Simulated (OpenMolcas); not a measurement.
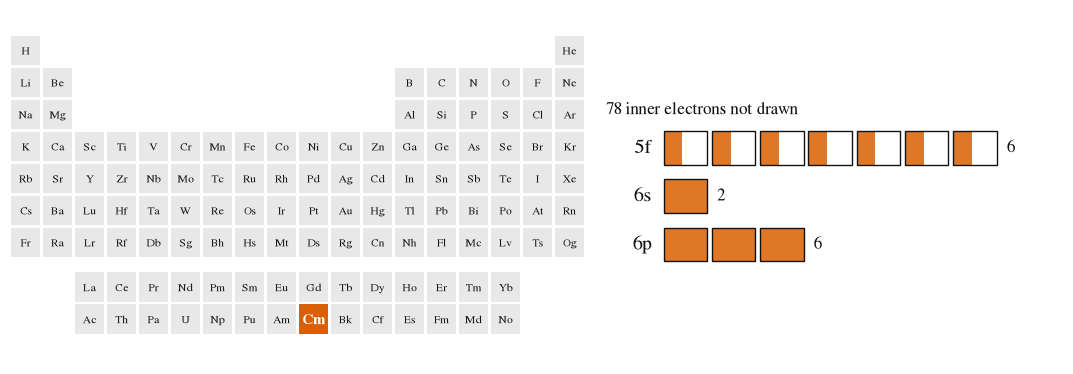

Left, the place of curium in the periodic table; right, the outer shells of the leading configuration of the lowest level: a box for each of the 2l + 1 orbitals, shaded by the share of the shell that is filled, with the electron count at the right.

Multiconfigurational calculation: Cm⁴⁺ (part 1 of 2)

Cm⁴⁺, among 6 point charges of −1 e at 2.6 Å, octahedron (Oh), whose field is part of the energies. Computed at this level: state-averaged CASSCF, active space 6 electrons in the shell 5f, basis ANO-RCC-VDZP, DKH2 scalar Hamiltonian, spin-orbit coupling by RASSI with atomic mean-field integrals (OpenMolcas).

## Output (extracts)
```
--- SEWARD ---
Basis set label: CM.ANO-RCC...8S7P5D3F1G.

      Electronic valence basis set:
      ------------------
      Associated Effective Charge  96.000000 au
      Associated Actual Charge     96.000000 au
      Nuclear Model: Point charge

      Shell  nPrim  nBasis  Cartesian Spherical Contaminant
         s      26       8        X
         p      23       7        X
         d      17       5                 X
         f      13       3                 X
         g       5       1                 X
                  Relativistic Douglas-Kroll-Hess integrals:
                    - DKH order of Hamiltonian: 2
                    - DKH order of Properties : 0
                  Atomic mean-field integrals
--- RASSCF ---
Wave function specifications:
      -----------------------------

      Number of closed shell electrons          86
      Number of electrons in active shells       6
      Max number of holes in RAS1 space          0
      Max nr of electrons in RAS3 space          0
      Number of inactive orbitals               43
      Number of active orbitals                  7
      Number of secondary orbitals              34
      Spin quantum number                      3.0
      State symmetry                             1
Orbital specifications:
      -----------------------

      Symmetry species                           1   2
                                                ag  au
      Frozen orbitals                            0   0
      Inactive orbitals                         21  22
      Active orbitals                            0   7
      RAS1 orbitals                              0   0
      RAS2 orbitals                              0   7
      RAS3 orbitals                              0   0
      Secondary orbitals                        21  13
      Deleted orbitals                           0   0
      Number of basis functions                 42  42
      Number of CSFs                             7
      Number of root(s) required                 7
      Iter CI   SX   CI       RASSCF       Energy    max ROT     max BLB   max BLB  Level Ln srch  Step   QN
          iter iter root      energy       change     param      element    value   shift minimum  type update
 Nr of preliminary CI iterations:   1
      Total energies have been shifted. Add               -31000.00 au
        1   1    6    0  -193.17196616    0.00E+00  -1.03E-01*  21  22 1  4.08E-01*  0.00   0.00    SX    NO
        2   1    7    0  -193.34945828   -1.77E-01*  6.15E-02   16  29 1  1.62E-01*  0.00   0.00    SX    NO
        3   1    6    0  -193.37287644   -2.34E-02*  4.03E-02   16  29 1 -8.90E-02*  0.00   0.00    SX    NO
        4   1    6    0  -193.38290676   -1.00E-02*  2.76E-02   16  29 1  6.10E-02*  0.00   0.00    SX    NO
        5   1    6    0  -193.38684882   -3.94E-03*  1.06E-02   16  29 1 -4.17E-02*  0.00   0.59    LS   YES
        6   1    5    0  -193.39060440   -3.76E-03*  8.39E-04   24  37 2  1.91E-03*  0.00   1.06    QN   YES
        7   1    4    0  -193.39061875   -1.43E-05* -1.29E-04   22  35 2  1.05E-04*  0.00   0.99    QN   YES
        8   1    4    0  -193.39061878   -3.25E-08*  3.50E-05   26  32 2 -2.95E-05   0.00   0.79    QN   YES
        9   1    3    0  -193.39061879   -4.35E-09  -2.78E-06   22  26 2  3.09E-06   0.00   1.03    QN   YES
      Convergence after  9 iterations
       10   1    3    0  -193.39061879    7.28E-12  -2.78E-06   22  26 2  7.40E-07   0.00   1.03    QN   YES
      Natural orbitals and occupation numbers for root  1
      sym 2:   1.000000   1.000000   1.000000  -0.000000   1.000000   1.000000   1.000000
      Natural orbitals and occupation numbers for root  2
      sym 2:   0.000000   1.000000   1.000000   1.000000   1.000000   1.000000   1.000000
      Natural orbitals and occupation numbers for root  3
      sym 2:   1.000000   1.000000   1.000000   1.000000  -0.000000   1.000000   1.000000
::    RASSCF root number  1 Total energy: -31193.39147610
::    RASSCF root number  2 Total energy: -31193.39147610
::    RASSCF root number  3 Total energy: -31193.39147610
::    RASSCF root number  4 Total energy: -31193.39026053
::    RASSCF root number  5 Total energy: -31193.39026053
::    RASSCF root number  6 Total energy: -31193.39026053
::    RASSCF root number  7 Total energy: -31193.38912164
--- RASSCF ---
Wave function specifications:
      -----------------------------

      Number of closed shell electrons          86
      Number of electrons in active shells       6
      Max number of holes in RAS1 space          0
      Max nr of electrons in RAS3 space          0
      Number of inactive orbitals               43
      Number of active orbitals                  7
      Number of secondary orbitals              34
      Spin quantum number                      2.0
      State symmetry                             1
Orbital specifications:
      -----------------------

      Symmetry species                           1   2
                                                ag  au
      Frozen orbitals                            0   0
      Inactive orbitals                         21  22
      Active orbitals                            0   7
      RAS1 orbitals                              0   0
      RAS2 orbitals                              0   7
      RAS3 orbitals                              0   0
      Secondary orbitals                        21  13
      Deleted orbitals                           0   0
      Number of basis functions                 42  42
      Number of CSFs                           140
      Number of root(s) required               140
      Iter CI   SX   CI       RASSCF       Energy    max ROT     max BLB   max BLB  Level Ln srch  Step   QN
          iter iter root      energy       change     param      element    value   shift minimum  type update
 Nr of preliminary CI iterations:   1
        1   1    0    0-31193.21339698    0.00E+00   0.00E+00   24  37 2 -1.25E-02*  0.00   0.00    SX    NO
      Natural orbitals and occupation numbers for root  1
      sym 2:   0.766785   0.915142   0.920506   0.764617   0.906645   0.897460   0.828845
      Natural orbitals and occupation numbers for root  2
      sym 2:   0.897297   0.925584   0.826360   0.769354   0.766710   0.923105   0.891590
      Natural orbitals and occupation numbers for root  3
      sym 2:   0.768504   0.918614   0.922956   0.902333   0.765198   0.827210   0.895186
::    RASSCF root number  1 Total energy: -31193.29938918
::    RASSCF root number  2 Total energy: -31193.29938918
::    RASSCF root number  3 Total energy: -31193.29938918
::    RASSCF root number  4 Total energy: -31193.29885015
::    RASSCF root number  5 Total energy: -31193.29885015
::    RASSCF root number  6 Total energy: -31193.28917977
::    RASSCF root number  7 Total energy: -31193.28917977
::    RASSCF root number  8 Total energy: -31193.28917977
::    RASSCF root number  9 Total energy: -31193.28905495
::    RASSCF root number 10 Total energy: -31193.28905495
::    RASSCF root number 11 Total energy: -31193.28868066
::    RASSCF root number 12 Total energy: -31193.28868066
::    RASSCF root number 13 Total energy: -31193.28868066
::    RASSCF root number 14 Total energy: -31193.28815694
::    RASSCF root number 15 Total energy: -31193.28815694
::    RASSCF root number 16 Total energy: -31193.28815694
::    RASSCF root number 17 Total energy: -31193.28703001
::    RASSCF root number 18 Total energy: -31193.28703001
::    RASSCF root number 19 Total energy: -31193.28697601
::    RASSCF root number 20 Total energy: -31193.28697601
::    RASSCF root number 21 Total energy: -31193.28697601
::    RASSCF root number 22 Total energy: -31193.28688654
::    RASSCF root number 23 Total energy: -31193.28332539
::    RASSCF root number 24 Total energy: -31193.28309951
::    RASSCF root number 25 Total energy: -31193.28309951
::    RASSCF root number 26 Total energy: -31193.28309951
::    RASSCF root number 27 Total energy: -31193.28292677
::    RASSCF root number 28 Total energy: -31193.28292677
::    RASSCF root number 29 Total energy: -31193.28219219
::    RASSCF root number 30 Total energy: -31193.28219219
--- RASSCF ---
Wave function specifications:
      -----------------------------

      Number of closed shell electrons          86
      Number of electrons in active shells       6
      Max number of holes in RAS1 space          0
      Max nr of electrons in RAS3 space          0
      Number of inactive orbitals               43
      Number of active orbitals                  7
      Number of secondary orbitals              34
      Spin quantum number                      1.0
      State symmetry                             1
Orbital specifications:
      -----------------------

      Symmetry species                           1   2
                                                ag  au
      Frozen orbitals                            0   0
      Inactive orbitals                         21  22
      Active orbitals                            0   7
      RAS1 orbitals                              0   0
      RAS2 orbitals                              0   7
      RAS3 orbitals                              0   0
      Secondary orbitals                        21  13
      Deleted orbitals                           0   0
      Number of basis functions                 42  42
      Number of CSFs                           588
      Number of root(s) required               162
      Iter CI   SX   CI       RASSCF       Energy    max ROT     max BLB   max BLB  Level Ln srch  Step   QN
          iter iter root      energy       change     param      element    value   shift minimum  type update
 Nr of preliminary CI iterations:   1
        1   1    0    0-31193.20384568    0.00E+00   0.00E+00   24  37 2 -1.47E-02*  0.00   0.00    SX    NO
      Natural orbitals and occupation numbers for root  1
      sym 2:   0.829239   0.860471   0.874178   0.843523   0.834254   0.883139   0.875196
      Natural orbitals and occupation numbers for root  2
      sym 2:   0.827949   0.862018   0.884185   0.836747   0.840840   0.874492   0.873769
      Natural orbitals and occupation numbers for root  3
      sym 2:   0.828645   0.860959   0.883344   0.842818   0.835090   0.875668   0.873478
::    RASSCF root number  1 Total energy: -31193.22269596
::    RASSCF root number  2 Total energy: -31193.22269596
::    RASSCF root number  3 Total energy: -31193.22269596
::    RASSCF root number  4 Total energy: -31193.22130838
::    RASSCF root number  5 Total energy: -31193.22130838
::    RASSCF root number  6 Total energy: -31193.22130838
::    RASSCF root number  7 Total energy: -31193.22128327
::    RASSCF root number  8 Total energy: -31193.22128327
::    RASSCF root number  9 Total energy: -31193.22128327
::    RASSCF root number 10 Total energy: -31193.22115941
::    RASSCF root number 11 Total energy: -31193.22108581
::    RASSCF root number 12 Total energy: -31193.22108581
::    RASSCF root number 13 Total energy: -31193.22108581
::    RASSCF root number 14 Total energy: -31193.22105758
::    RASSCF root number 15 Total energy: -31193.22105758
::    RASSCF root number 16 Total energy: -31193.22102608
::    RASSCF root number 17 Total energy: -31193.22102608
::    RASSCF root number 18 Total energy: -31193.22102608
::    RASSCF root number 19 Total energy: -31193.22070575
::    RASSCF root number 20 Total energy: -31193.22070575
::    RASSCF root number 21 Total energy: -31193.22070575
::    RASSCF root number 22 Total energy: -31193.22068036
::    RASSCF root number 23 Total energy: -31193.22068036
::    RASSCF root number 24 Total energy: -31193.22065489
::    RASSCF root number 25 Total energy: -31193.22065489
::    RASSCF root number 26 Total energy: -31193.22065489
::    RASSCF root number 27 Total energy: -31193.21755119
::    RASSCF root number 28 Total energy: -31193.21747831
::    RASSCF root number 29 Total energy: -31193.21747831
::    RASSCF root number 30 Total energy: -31193.21747831
--- RASSCF ---
Wave function specifications:
      -----------------------------

      Number of closed shell electrons          86
      Number of electrons in active shells       6
      Max number of holes in RAS1 space          0
      Max nr of electrons in RAS3 space          0
      Number of inactive orbitals               43
      Number of active orbitals                  7
      Number of secondary orbitals              34
      Spin quantum number                      0.0
      State symmetry                             1
Orbital specifications:
      -----------------------

      Symmetry species                           1   2
                                                ag  au
      Frozen orbitals                            0   0
      Inactive orbitals                         21  22
      Active orbitals                            0   7
      RAS1 orbitals                              0   0
      RAS2 orbitals                              0   7
      RAS3 orbitals                              0   0
      Secondary orbitals                        21  13
      Deleted orbitals                           0   0
      Number of basis functions                 42  42
      Number of CSFs                           490
      Number of root(s) required               162
      Iter CI   SX   CI       RASSCF       Energy    max ROT     max BLB   max BLB  Level Ln srch  Step   QN
          iter iter root      energy       change     param      element    value   shift minimum  type update
 Nr of preliminary CI iterations:   1
        1   1    0    0-31193.16155642    0.00E+00   0.00E+00   24  37 2 -1.75E-02*  0.00   0.00    SX    NO
      Natural orbitals and occupation numbers for root  1
      sym 2:   0.841465   0.854930   0.873558   0.841465   0.841465   0.873558   0.873558
      Natural orbitals and occupation numbers for root  2
      sym 2:   0.528349   0.990365   1.020609   0.441747   0.965772   1.017642   1.035516
      Natural orbitals and occupation numbers for root  3
      sym 2:   0.762180   0.990365   1.028615   0.848788   0.324845   1.031572   1.013635
::    RASSCF root number  1 Total energy: -31193.18859218
::    RASSCF root number  2 Total energy: -31193.18849418
::    RASSCF root number  3 Total energy: -31193.18849418
::    RASSCF root number  4 Total energy: -31193.18849352
::    RASSCF root number  5 Total energy: -31193.18849352
::    RASSCF root number  6 Total energy: -31193.18849352
::    RASSCF root number  7 Total energy: -31193.18849218
::    RASSCF root number  8 Total energy: -31193.18777238
::    RASSCF root number  9 Total energy: -31193.18777238
::    RASSCF root number 10 Total energy: -31193.18777238
::    RASSCF root number 11 Total energy: -31193.18774948
::    RASSCF root number 12 Total energy: -31193.18774948
::    RASSCF root number 13 Total energy: -31193.18774948
::    RASSCF root number 14 Total energy: -31193.18739311
::    RASSCF root number 15 Total energy: -31193.18736123
::    RASSCF root number 16 Total energy: -31193.18736123
::    RASSCF root number 17 Total energy: -31193.18736123
::    RASSCF root number 18 Total energy: -31193.18734819
::    RASSCF root number 19 Total energy: -31193.18734819
::    RASSCF root number 20 Total energy: -31193.18720557
::    RASSCF root number 21 Total energy: -31193.18720557
::    RASSCF root number 22 Total energy: -31193.18720557
::    RASSCF root number 23 Total energy: -31193.18718477
::    RASSCF root number 24 Total energy: -31193.18718477
::    RASSCF root number 25 Total energy: -31193.18718477
::    RASSCF root number 26 Total energy: -31193.18715560
::    RASSCF root number 27 Total energy: -31193.18225442
::    RASSCF root number 28 Total energy: -31193.18225442
::    RASSCF root number 29 Total energy: -31193.18225442
::    RASSCF root number 30 Total energy: -31193.18217427
```

(Continued in part 2.) Outcome of the run: converged.

Run time: the OpenMolcas run behind this needed 1.8 min (wall time) on one thread of Arm Neoverse V1. Launch command: `OMP_NUM_THREADS=1 MOLCAS_MEM=2252 MOLCAS_PROJECT=a pymolcas a.inp > a.log`. The host was shared with other jobs, which can slow a run.
